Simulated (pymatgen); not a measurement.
# Two forms of MgH₈Cl₂O₄ told apart by their powder lines

MgH₈Cl₂O₄ is shown here in two structures: monoclinic P2₁/c with a = 5.900 Å, b = 7.271 Å, c = 8.420 Å and β = 111.0°, and orthorhombic Pbcn with a = 7.256 Å, b = 8.428 Å and c = 11.041 Å. Both are simulations from the crystal structure: Cu Kα radiation (1.5418 Å), from 2° to 35°, kinematic theory, the atoms at rest. Lines under 1 % of the strongest are left out.

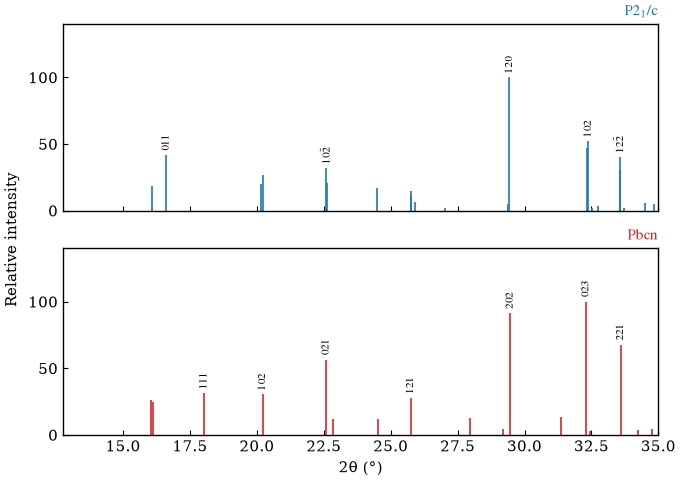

A line at 18.02° (31 %) points to Pbcn: P2₁/c has none within 0.6° of it. Both take about 11.2 Å³ an atom, so the density would hardly tell them apart. The simulation doesn't tell which of the two is stable.

Measured cost of the runs behind these results (pymatgen, X-ray powder pattern, MgH8Cl2O4): 2 runs, 1.5 s each, on 1 thread of Arm Neoverse V1, shared host.
